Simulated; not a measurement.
# Migration path: Mg_i in MgB₂C₂

A Mg interstitial in MgB₂C₂ (Pnnm), in a supercell of 60 atoms with charge +2. A path for a Mg atom between two relaxed sites was found by the nudged elastic band method with five images, the highest of which climbs to the saddle (PBEsol). Points are images; the line only guides the eye.

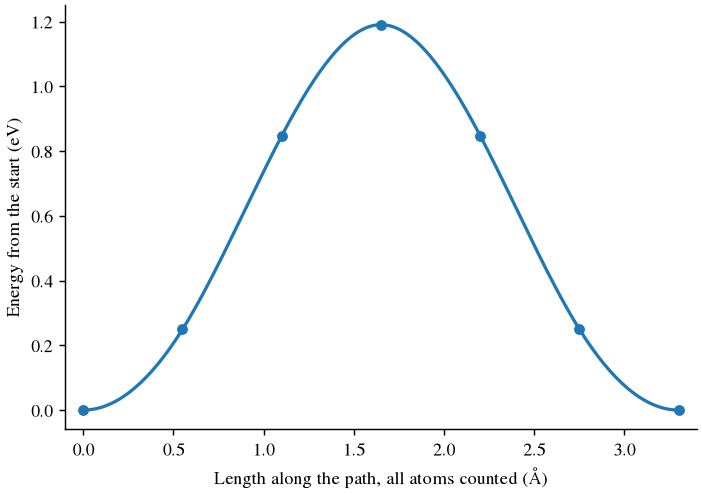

The barrier is 1.19 eV, the same both ways to within 0.01 eV. At the highest image the moving Mg atom is 2.04 Å from its nearest neighbour, a B atom, against 2.14 Å from a C atom at the start. With an assumed attempt frequency of 10¹³ per second, that means about 320000 hops per second at 800 K. Charged cells stand in a uniform background. Whether MgB₂C₂ takes this structure at room conditions isn't tested here.

Unless a measurement is named, the values are calculated.

The run (nudged elastic band, PBEsol, Mg13B24C24, 61 atoms, charge +2, k-mesh 1×1×1, cutoff 420 eV) took 6 min on 4 threads of Intel Xeon Platinum 8488C (Sapphire Rapids), shared host.
